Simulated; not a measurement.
# Bands by layer and vacuum level of monolayer T-GeI2

Aim: the bands that angle-resolved photoemission would see on monolayer T-GeI2, and the vacuum level.

Main program and level: unnamed code; DFT, PBEsol, plane-wave PAW, default files, scalar-relativistic, in the first sound run; inputs show where later runs differ.

## 1. The structure

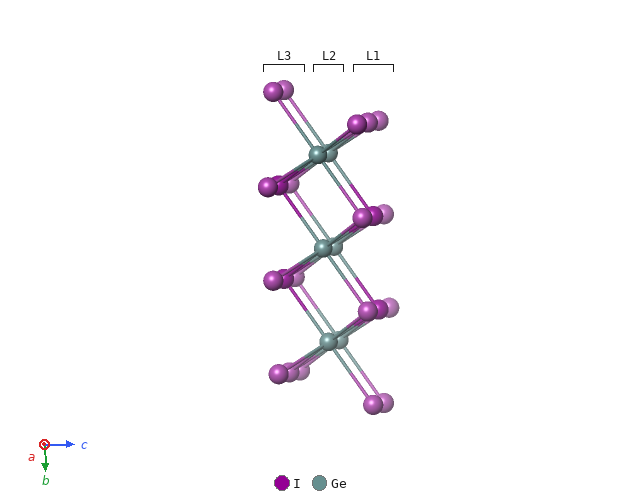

Start, viewed from the side, with the c axis across the page; iodine purple, germanium teal. 1×2×1 cells are drawn. Some periodic images of atoms are drawn too.

The cell holds 3 atoms: 2 I and 1 Ge. Cell: a = 4.130 Å, b = 4.130 Å, c = 18.395 Å, α = 90.0°, β = 90.0°, γ = 120.0°. It derives from GeI2. How the cell was made: sheets cut from a layered crystal; 1 sheet. Regions: L1, 1 atom (1 I); L2, 1 atom (1 Ge); L3, 1 atom (1 I). Vacuum lies along c.

## 2. Relaxing the atoms

Levels and vacuum steps follow bond lengths, so the atoms are relaxed first. A dispersion term is on.

input.yaml

```yaml
crystal:
  lattice:
    - [4.13, 0.0, 0.0]
    - [-2.065, 3.576684918, 0.0]
    - [0.0, 0.0, 18.395]
  atoms:
    - { symbol: I, position: [0.333333333, 0.666666667, 0.592280511] }
    - { symbol: Ge, position: [0.0, 0.0, 0.5] }
    - { symbol: I, position: [0.666666667, 0.333333333, 0.407719489] }
kpoints:
  mp_grid: { grid: [6, 6, 1] }
scf:
  occupations: { method: fermi_dirac, width: 0.02 }
  n_extra_bands: 8
hamiltonian:
  xc: pbesol
  pseudopotentials: { kind: paw }
  dispersion: d3bj
output:
  forces: true
  write_potential: true
  volumetric_format: []
relax:
  f_tol: 0.03
  max_steps: 45
```

Command:

```
> dft run input.yaml --threads 4 --pin off --max-ram 10240MiB --backend cpu --events-out ev --progress --plain --runs-dir out
```

Numbers of over 12 decimals in the logs are rounded to 6 here.

The program printed:

```text
scf.n_extra_bands = 8 over 24 filled bands (N_el = 48.0): the run solves 32 bands
Engine: dft, aarch64-unknown-linux-gnu
Pseudopotentials: kind: paw
Pseudopotential: I, paw, valence charge 17, recommended cutoff 420 eV (normal), I.paw
Pseudopotential: Ge, paw, valence charge 14, recommended cutoff 420 eV (normal), Ge.paw
Functional definition: PBEsol
  exchange = pbesol_x
  correlation = pbesol_c
Crystal: 3 atoms, lattice volume = 271.726 Å³
Basis set: ecut = 420 eV, 5257 PW (Γ), exchange–correlation on 60×60×250 points (8 copies of the dense FFT grid, shifted against one another)
Bands: 32, of which v1, the nominal top of the filled ones, is band 24 counted from 1 (23 counted from 0)
Symmetry: 12 space group operations
Space group: P-3m1 (ITA 164), of the structure as read, at distance tolerance 6.5e-5 Å
k-points: 7 of 36
Non-local potential: I, projectors of the file, l = 0: 2, l = 1: 2, l = 2: 2, l = 3: 2
Non-local potential: Ge, projectors of the file, l = 0: 2, l = 1: 2, l = 2: 3, l = 3: 1
PAW form: soft (Blöchl's): semilocal exchange-correlation on the pseudo side does not see the compensation charge
PAW frozen core: I, regenerated for the run's functional, and the local potential with it (the file was generated under x = pbe(κ = 0.804, μ = 0.219515), c = pbe(β = 0.066725))
PAW frozen core: Ge, regenerated for the run's functional, and the local potential with it (the file was generated under x = pbe(κ = 0.804, μ = 0.219515), c = pbe(β = 0.066725))
PAW one-centre angular grid: I, 590 points (default); XC on 64 Gauss nodes
PAW one-centre angular grid: Ge, 590 points (default); XC on 64 Gauss nodes
Initial density: superposition of atomic densities (neutral atoms: chi_scale 0, normalization atom), corrected by the library's trained network
Initial wavefunctions: pseudopotential atomic-orbital guess
Functional: x = pbesol(κ = 0.804, μ = 0.123457), c = pbesol(β = 0.046)
SCF iter   1: F=—  HF=-19119.603329 eV  |F-HF|=—  |Δ(HF+E_count)|=         —  Δρ=1.26e-3  dr2=1.12e-2  ethr=1.77e-3  ⟨swp⟩=10.9  Hψ=1272  notcnv=0
preconditioner: auto → Resta (q_TF=auto, 2.044 Å⁻¹)  ε∞=1.8  [insulator: Δε(μ)=1.969 eV  Ē_g=10.442 eV  σ=0.020 eV  W_gap=1.00  n_scr=52 (ndim 8)  ℏωp=9.6 eV  f_vac=0.625  D(μ)=0.00/eV (n_scr^D=0)  ε∞_Penn≈1.8  vacuum switching on, ρ_ref=7.9e-3 e/Å³]
SCF iter   2: F=—  HF=-19119.599782 eV  |F-HF|=—  |Δ(HF+E_count)|=   3.55e-3  Δρ=6.76e-4  dr2=1.12e-3  ethr=2.33e-5  ⟨swp⟩=3.1  Hψ=431  notcnv=0  defer=23
SCF iter   3: F=—  HF=-19119.600123 eV  |F-HF|=—  |Δ(HF+E_count)|=   3.41e-4  Δρ=2.37e-4  dr2=1.88e-4  ethr=2.33e-6  ⟨swp⟩=2.6  Hψ=338  notcnv=0  defer=23
SCF iter   4: F=—  HF=-19119.600302 eV  |F-HF|=—  |Δ(HF+E_count)|=   1.78e-4  Δρ=8.63e-5  dr2=2.51e-5  ethr=3.92e-7  ⟨swp⟩=2.3  Hψ=332  notcnv=0  defer=23
iter 5 did not close the SCF: its close was put off for the readings that it lacked (scf_convergence_deferred on its scf_iter line)
SCF iter   5: F=-19119.600330 eV  HF=-19119.600327 eV  |F-HF|=2.41e-6  |Δ(HF+E_count)|=   2.55e-5  Δρ=2.14e-5  dr2=2.18e-6  ethr=5.24e-8  ⟨swp⟩=2.3  Hψ=320  notcnv=0  defer=23
SCF iter   6: F=-19119.600330 eV  HF=-19119.600330 eV  |F-HF|=9.39e-7  |Δ(HF+E_count)|=   2.20e-6  Δρ=7.63e-6  dr2=2.18e-7  ethr=4.54e-9  ⟨swp⟩=8.1  Hψ=1472  notcnv=0
SCF 1 converged in 6 iterations: F = -19119.600330 eV  dr2 = 2.18e-7
  greatest PAW one-centre occupation: 0.999 electrons in one spin orbital (limit 2), on the I atom at site 2 (counted from 0), in its partial waves of l = 2
relax step   1: F+E_penalty+E_count = -19119.60033049 eV  Δ(F+E_penalty+E_count) = +0.000e0 eV  max|allowed force component| = 2.556e-1 eV/Å  Δτ_max = 0.0000 Å  (6 SCF iters, dr2 threshold 2.25e-5 eV, accepted)
Initial density: handed on by an earlier stage of this run
Initial wavefunctions: those handed on with the density
iter 1 solved again at ethr=3.98e-5 eV; its pass at ethr=3.10e-3 eV (dr2=1.91e-2 eV) is discarded
SCF iter   1: F=—  HF=-19119.612769 eV  |F-HF|=—  |Δ(HF+E_count)|=         —  Δρ=1.78e-3  dr2=1.52e-2  ethr=3.98e-5  ⟨swp⟩=2.1  Hψ=878  notcnv=0  defer=21
preconditioner: auto → Resta (q_TF=auto, 2.044 Å⁻¹)  ε∞=1.9  [insulator: Δε(μ)=2.198 eV  Ē_g=10.360 eV  σ=0.020 eV  W_gap=1.00  n_scr=52 (ndim 8)  ℏωp=9.6 eV  f_vac=0.617  D(μ)=0.00/eV (n_scr^D=0)  ε∞_Penn≈1.9  vacuum switching on, ρ_ref=7.8e-3 e/Å³]
SCF iter   2: F=—  HF=-19119.609651 eV  |F-HF|=—  |Δ(HF+E_count)|=   3.12e-3  Δρ=8.14e-4  dr2=2.17e-3  ethr=3.16e-5  ⟨swp⟩=3.3  Hψ=319  notcnv=0  defer=21
SCF iter   3: F=—  HF=-19119.609184 eV  |F-HF|=—  |Δ(HF+E_count)|=   4.66e-4  Δρ=4.65e-4  dr2=3.30e-4  ethr=4.51e-6  ⟨swp⟩=3.1  Hψ=407  notcnv=0  defer=21
SCF iter   4: F=—  HF=-19119.609133 eV  |F-HF|=—  |Δ(HF+E_count)|=   5.09e-5  Δρ=1.40e-4  dr2=3.23e-5  ethr=6.88e-7  ⟨swp⟩=1.7  Hψ=219  notcnv=0  defer=21
SCF iter   5: F=-19119.609131 eV  HF=-19119.609131 eV  |F-HF|=6.30e-7  |Δ(HF+E_count)|=   2.37e-6  Δρ=1.96e-5  dr2=8.69e-7  ethr=8.50e-9  ⟨swp⟩=9.1  Hψ=1587  notcnv=0
SCF 2 converged in 5 iterations: F = -19119.609131 eV  dr2 = 8.69e-7
relax step   2: F+E_penalty+E_count = -19119.60913147 eV  Δ(F+E_penalty+E_count) = -8.801e-3 eV  max|allowed force component| = 1.442e-1 eV/Å  Δτ_max = 0.0848 Å  (5 SCF iters, dr2 threshold 4.08e-6 eV, accepted)
SCF iter   1: F=—  HF=-19119.614222 eV  |F-HF|=—  |Δ(HF+E_count)|=         —  Δρ=6.33e-4  dr2=2.03e-3  ethr=3.91e-5  ⟨swp⟩=6.1  Hψ=588  notcnv=0  defer=23
preconditioner: auto → Resta (q_TF=auto, 2.044 Å⁻¹)  ε∞=1.8  [insulator: Δε(μ)=2.102 eV  Ē_g=10.392 eV  σ=0.020 eV  W_gap=1.00  n_scr=52 (ndim 8)  ℏωp=9.6 eV  f_vac=0.621  D(μ)=0.00/eV (n_scr^D=0)  ε∞_Penn≈1.8  vacuum switching on, ρ_ref=7.8e-3 e/Å³]
SCF iter   2: F=—  HF=-19119.613804 eV  |F-HF|=—  |Δ(HF+E_count)|=   4.18e-4  Δρ=2.77e-4  dr2=2.79e-4  ethr=4.24e-6  ⟨swp⟩=2.0  Hψ=351  notcnv=0  defer=23
SCF iter   3: F=—  HF=-19119.613724 eV  |F-HF|=—  |Δ(HF+E_count)|=   7.98e-5  Δρ=1.64e-4  dr2=3.74e-5  ethr=5.81e-7  ⟨swp⟩=3.0  Hψ=369  notcnv=0  defer=23
SCF iter   4: F=—  HF=-19119.613717 eV  |F-HF|=—  |Δ(HF+E_count)|=   7.39e-6  Δρ=4.04e-5  dr2=2.55e-6  ethr=7.79e-8  ⟨swp⟩=2.0  Hψ=250  notcnv=0  defer=23
SCF iter   5: F=-19119.613717 eV  HF=-19119.613717 eV  |F-HF|=9.49e-8  |Δ(HF+E_count)|=   2.23e-7  Δρ=5.85e-6  dr2=8.29e-8  ethr=2.71e-9  ⟨swp⟩=10.1  Hψ=1482  notcnv=0
SCF 3 converged in 5 iterations: F = -19119.613717 eV  dr2 = 8.29e-8
relax step   3: F+E_penalty+E_count = -19119.61371679 eV  Δ(F+E_penalty+E_count) = -4.585e-3 eV  max|allowed force component| = 8.629e-3 eV/Å  Δτ_max = 0.0298 Å  (5 SCF iters, dr2 threshold 1.30e-6 eV, accepted)
iter 1 solved again at ethr=1.73e-10 eV; its pass at ethr=3.10e-3 eV (dr2=8.30e-8 eV) is discarded
SCF iter   1: F=—  HF=-19119.613719 eV  |F-HF|=—  |Δ(HF+E_count)|=         —  Δρ=5.86e-6  dr2=8.30e-8  ethr=1.73e-10  ⟨swp⟩=1.0  Hψ=620  notcnv=0  defer=23
preconditioner: auto → Resta (q_TF=auto, 2.044 Å⁻¹)  ε∞=1.8  [insulator: Δε(μ)=2.111 eV  Ē_g=10.394 eV  σ=0.020 eV  W_gap=1.00  n_scr=52 (ndim 8)  ℏωp=9.6 eV  f_vac=0.621  D(μ)=0.00/eV (n_scr^D=0)  ε∞_Penn≈1.8  vacuum switching on, ρ_ref=7.8e-3 e/Å³]
SCF iter   2: F=-19119.613717 eV  HF=-19119.613717 eV  |F-HF|=4.74e-8  |Δ(HF+E_count)|=   2.65e-6  Δρ=3.24e-6  dr2=2.92e-8  ethr=1.73e-10  ⟨swp⟩=8.0  Hψ=1158  notcnv=0
SCF 4 converged in 2 iterations: F = -19119.613717 eV  dr2 = 2.92e-8
relax step   4: F+E_penalty+E_count = -19119.61371679 eV  Δ(F+E_penalty+E_count) = -3.758e-9 eV  max|allowed force component| = 8.621e-3 eV/Å  Δτ_max = 0.0000 Å  (2 SCF iters, accepted)
NSCF: frozen V_eff on 7 k-points
the band table was solved once a step of the walk had ended and its energy, with any forces and stress, was formed, with the checks that follow a solve (1500 applications of the Hamiltonian). They found nothing against the state; the energy, forces and stress were not computed again (output.eigenvalues in the input reference)
WARN: The input density's exchange-correlation potential varies sharply where the density is thin. Do not read a vacuum level from v_tot or v_xc, or from such a field of the output density. On a cell that repeats whose density bears no net charge and no dipole along the vacuum's axis use v_es (v_loc + v_h of the components); under efield.dipole_correction with no amplitude use v_es + v_field, which holds any external [...]
SCF converged after 2 iterations
Free energy (F): -19119.613717 eV
Harris-Foulkes:  -19119.613717 eV  (|F-HF|=4.74e-8)
Internal energy: -19119.613717 eV  (E = F + TS)
E sigma→0 (E₀):  -19119.613717 eV
Fermi energy:    -0.128298 eV
--- Per-component energies (eV) ---
  E_band       = -1274.853511
  E_kinetic    = 487.328302
  E_local      = -27774.809834  (includes V_loc(G=0)·N_el)
  E_nonlocal   = 235.706393
  E_hartree    = 13614.977334
  E_xc         = -328.595389
  E_vxc        = -320.291026  (∫ρ·V_xc dr)
  E_paw        = -11444.352333  (= ΣΔE_a)
  E_vpaw       = -1132.752657  (= ΣTr[D̂ρ^β])
  E_aug_tail   = 0.000320  (compensation charges beyond the density's cutoff)
  E_ewald      = 6088.975838
  E_disp       = -0.586570  (pairwise vdW)
  E_core_change = 1.742220  (= ΣΔE_core)
  E_smearing   = -0.000000  (= −TS)
  E_closure    = 0.000000  (closes the sum)
  Σ components = -19119.613717   (vs F -19119.613717, Δ=0.00e0)
--- Forces (eV/Å), atoms counted from 1 ---
  atom   1  I      0.00000000    -0.00000000    -0.00862079
  atom   2  Ge     0.00000000     0.00000000     0.00000000
  atom   3  I      0.00000000     0.00000000     0.00862079
  max |Σ_I F_I| component: 0.00e0 eV/Å
--- Band table (eV; the first three rows and the last of 7) ---
  k-point 0: bands = [... 20 lower, -2.3596, -2.1080, -2.1080, -1.7391, 0.9093, 1.5024, 1.5024, 3.8821, ... 4 higher]
  k-point 1: bands = [... 20 lower, -2.8993, -2.8762, -2.0645, -1.2020, 1.2966, 1.8384, 2.0806, 4.2513, ... 4 higher]
  k-point 2: bands = [... 20 lower, -3.4661, -2.8123, -2.2759, -1.9249, 1.6442, 2.2471, 2.4504, 3.9319, ... 4 higher]
  k-point 6: bands = [... 20 lower, -4.6538, -2.8926, -2.8926, -1.6471, 2.2766, 2.2766, 2.8693, 5.9144, ... 4 higher]
--- Relaxed structure (4 steps of the walk, 4 accepted, 0 SCFs on fresh bases) ---
  F+E_penalty+E_count = -19119.61371679 eV   max|allowed force component| = 8.621e-3 eV/Å
  atoms:
    - { symbol: I, position: [0.333333, 0.666667, 0.595267] }
    - { symbol: Ge, position: [0, 0, 0.5] }
    - { symbol: I, position: [0.666667, 0.333333, 0.404733] }
```

Run time: 3.7 s. Hardware: 4 threads of Arm Neoverse V1, shared host; peak memory 0.58 GiB.

Step by step:

```tsv
step	energy less that of the first step (eV)	largest force component (eV/Å)
1	0.0000	0.2556
2	-0.0088	0.1442
3	-0.0134	0.0086
4	-0.0134	0.0086
```

The run keeps the 12 symmetry operations that it works with, so distortions that break them were not tested.

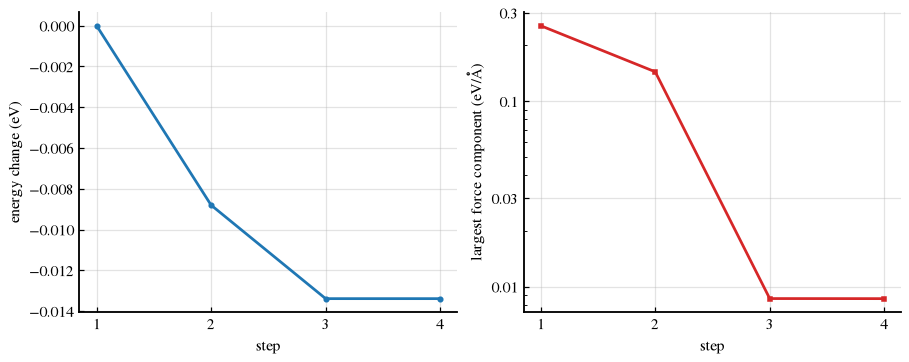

Energy and largest force along the relaxation.

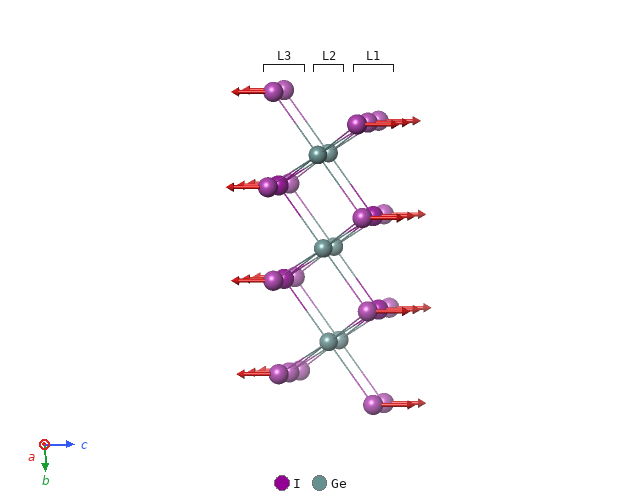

Displacements in the relaxation, exaggerated; the longest in the cell stands for 0.05 Å. 1×2×1 cells are drawn. Some periodic images of atoms are drawn too.

The atoms that moved most (Å):

```tsv
atom	dx	dy	dz	length
I1	0.000	0.000	0.055	0.055
I3	0.000	0.000	-0.055	0.055
```

Final coordinates:

```xyz
3
Lattice="4.1300 0.0000 0.0000 -2.0650 3.5767 0.0000 0.0000 0.0000 18.3950" Properties=species:S:1:pos:R:3
I     0.0000    2.3845   10.9499
Ge    0.0000    0.0000    9.1975
I     2.0650    1.1922    7.4451
```

This step gave:

| Quantity | Value |
| --- | --- |
| free energy | -19119.6137 eV |
| Fermi energy | -0.1283 eV |
| symmetry operations | 12 |
| gap on the k-mesh | 2.111 eV |
| ionisation potential, upper face | 5.657 eV |
| upper vacuum level less the lowest empty level (Kohn–Sham affinity) | 3.546 eV |
| ionisation potential, lower face | 5.657 eV |

The relaxation ends 4.5 meV an atom lower, with a largest force component of 0.0086 eV/Å.

[end of part 1 of 3]

[Logs are printed without paths, hosts, clocks, repeated set-up lines and the standing remarks that a program may print on its own settings, such as how far it seeks lower states.]

[Hosts, paths, dates, database ids (printed as entryN), source tags and the programs' standing remarks are cut or masked in the printed files.]

[Maps of the electrostatic potential energy from the program leave out the sawtooth potential of an applied field or a dipole correction, so their vacuum need not be flat; work functions include it.]
